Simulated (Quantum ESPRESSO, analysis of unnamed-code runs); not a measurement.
# H_i (−1) in BP (F-43m): what the highest mode of the displaced atoms depends on (Quantum ESPRESSO)

How far must the settings be pushed before the highest mode of the displaced atoms of H_i (−1) in BP (F-43m) settles, and what does each step cost?

Plane-wave DFT in Quantum ESPRESSO 7.5 at the zone centre of each supercell, on GBRV ultrasoft potentials unless a row says otherwise, each set-up with its own host cell. After a relaxation a few atoms at the defect (those nearest to its light atom or its centre) are displaced by ±0.015 Å, the others held, and the harmonic modes are solved from the forces. Times come from shared hosts of several kinds and count the displaced-atom runs alone. These are calculated values, not measurements.

Starting site of the defect: bond centre, by P. In the base set-up the atom that carries the highest mode (H) ends with B at 1.20, P at 1.71, P at 2.47, P at 2.47, P at 2.48, B at 2.59, B at 2.60 and B at 2.60 Å as nearest neighbours. The structures are local minima reached from one kind of start; other sites or distortions can lie lower, and none is compared here.

### Step 1. Size of the cell

Images of the defect overlap, and the zone centre samples the host's bands coarsely; both fade as cells grow, though unevenly, since the sampling depends on the cell's shape. All at PBE, 45 Ry.

```tsv
host atoms (repeat)	highest modes (cm⁻¹)	highest lies on	atoms displaced	wall time × threads	note
32 (7.9 Å)	2567, 825 (2), 694	H33, share 0.94	6	5.5 min × 4	
54 (9.6 Å)	2389, 888 (2), 705 (2)	H55, share 0.95	6	15 min × 4	
128 (12.9 Å)	2379, 848 (2), 711 (2)	H129, share 0.95	6	88 min × 4
```

Over cells of 32 to 128 atoms the highest mode of the displaced atoms lies between 2379 and 2567 cm⁻¹, ends at 2379 and is still moving by 11 cm⁻¹ between the last two steps.

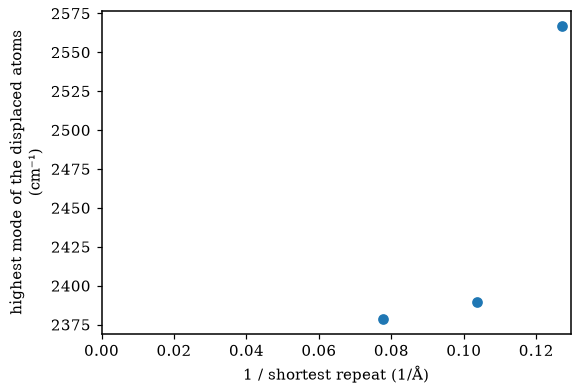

The highest mode of the displaced atoms against the inverse repeat of the cell.

### Step 2. Plane-wave cutoff

Host cell and all else are run anew at each cutoff; differences of energies settle sooner than total energies. 54 host atoms, PBE.

```tsv
cutoff (Ry), host volume an atom (Å³)	highest modes (cm⁻¹)	highest lies on	atoms displaced	wall time × threads	note
25 (11.59)	2416, 893 (2), 701	H55, share 0.95	6	3.4 min × 4	
31 (11.71)	2397, 889 (2), 704 (2)	H55, share 0.95	6	8.7 min × 4	
38 (11.75)	2390, 888 (2), 704 (2)	H55, share 0.95	6	11 min × 4	
45 (11.75)	2389, 888 (2), 705 (2)	H55, share 0.95	6	15 min × 4	
58 (11.74)	2390, 888 (2), 704 (2)	H55, share 0.95	6	21 min × 4
```

Against the cutoff it is within about 10 cm⁻¹ of the last value from 31 Ry on. The lowest cutoff compared, 25 Ry, is off by 26 cm⁻¹.

### Step 3. Functional

Each functional has its own host cell and relaxed structures. 54 host atoms.

```tsv
functional	highest modes (cm⁻¹)	highest lies on	atoms displaced	wall time × threads	note
PBE	2389, 888 (2), 705 (2)	H55, share 0.95	6	15 min × 4	
LDA	2411, 900 (2), 690	H55, share 0.96	6	12 min × 4
```

The functionals span 22 cm⁻¹, from PBE (2389) to LDA (2411).

### Step 4. Potentials

Other sets of potentials, each at the cutoff given and in its own relaxed host cell, with the same functional and 54 host atoms.

```tsv
potentials (cutoff in Ry; host volume an atom, Å³)	highest modes (cm⁻¹)	highest lies on	atoms displaced	wall time × threads	note
JTH 2.0 PBE (40; 11.75)	2392, 888 (2), 704 (2)	H55, share 0.95	6	8.5 min × 4	
PseudoDojo 0.4.1 SR PBE standard (76; 11.75)	2392, 888 (2), 705 (2)	H55, share 0.95	6	18 min × 4	
GBRV 1.5 (45; 11.75)	2389, 888 (2), 705 (2)	H55, share 0.95	6	15 min × 4
```

In the highest mode of the displaced atoms the rows differ by up to 3 cm⁻¹. The cutoffs of the other sets were not varied, so one may be too low; that error, in the host cell too, is part of the difference.

### Step 5. What came out

- highest mode of the displaced atoms, largest cell compared (128 atoms, PBE): 2379 cm⁻¹
- spread over the cutoffs: 27 cm⁻¹
- spread over these functionals: 22 cm⁻¹
- spread over the potentials at these cutoffs: 3 cm⁻¹

In words: Among the rows shown, the highest mode of the displaced atoms spans, largest first: the cell (size and shape) (188 cm⁻¹), the cutoff (27 cm⁻¹), the local or semilocal functional (22 cm⁻¹) and the potentials with their cutoffs (3 cm⁻¹). Each range rests on a few rows, one of which can set it, so near ranges are not ranked by this. Harmonic modes with the far atoms held; a number in brackets behind a mode counts modes that lie together (within 0.3 cm⁻¹, 1.3 in Quantum ESPRESSO). The modes aren't set against the host's spectrum here; a mode inside it is discrete only because the far atoms are held.

Wall times in the study that this comes from, which may hold more runs than are used here (Quantum ESPRESSO's pw.x), on shared hosts:

| run | level | formula | atoms | charge | k-mesh | cutoff | hardware | runs | wall time |
| --- | --- | --- | --- | --- | --- | --- | --- | --- | --- |
| cell relaxation | PBE | BP | 2 | 0 | 8×8×8 | 421.8 eV to 789.1 eV | 4 MPI ranks of Arm Neoverse V1 | 6 | 4.5 to 9 s each |
| relaxation of atoms | PBE | B64P64H; B27P27H; B16P16H | 33 to 129 | -1 | – | 421.8 eV to 789.1 eV | 4 MPI ranks of Arm Neoverse V1 | 6 | 2.5 to 45 min each |
| SCF | PBE | B64P64H; B27P27H; B16P16H | 33 to 129 | -1 | – | 421.8 eV to 789.1 eV | 4 MPI ranks of Arm Neoverse V1 | 216 | 8 s to 2.6 min each |
| cell relaxation | PBE | BP | 2 | 0 | 8×8×8 | 340.1 eV | 4 MPI ranks of AMD EPYC 9B45 (Zen 5) | 1 | 2.1 s |
| relaxation of atoms | PBE | B27P27H | 55 | -1 | – | 340.1 eV | 4 MPI ranks of AMD EPYC 9B45 (Zen 5) | 1 | 78 s |
| SCF | PBE | B27P27H | 55 | -1 | – | 340.1 eV | 4 MPI ranks of AMD EPYC 9B45 (Zen 5) | 36 | 5 to 5.9 s each |
| cell relaxation | PBE | BP | 2 | 0 | 8×8×8 | 489.8 eV to 1034 eV | 4 MPI ranks of Arm Neoverse V2 | 2 | 3.9 to 7.2 s each |
| relaxation of atoms | PBE | B27P27H | 55 | -1 | – | 544.2 eV to 1034 eV | 4 MPI ranks of Arm Neoverse V2 | 2 | 4.2 to 8.1 min each |
| SCF | PBE | B27P27H | 55 | -1 | – | 544.2 eV to 1034 eV | 4 MPI ranks of Arm Neoverse V2 | 72 | 13 to 33 s each |
| cell relaxation | LDA | BP | 2 | 0 | 8×8×8 | 612.3 eV | 4 MPI ranks of Arm Neoverse V1 | 1 | 5.3 s |
| relaxation of atoms | LDA | B27P27H | 55 | -1 | – | 612.3 eV | 4 MPI ranks of Arm Neoverse V1 | 1 | 6.5 min |
| SCF | LDA | B27P27H | 55 | -1 | – | 612.3 eV | 4 MPI ranks of Arm Neoverse V1 | 36 | 18 to 22 s each |

[Logs are printed without paths, hosts, clocks, repeated set-up lines and the standing remarks that a program may print on its own settings, such as how far it seeks lower states.]

[Hosts, paths, dates, database ids (printed as entryN), source tags and the programs' standing remarks are cut or masked in the printed files.]
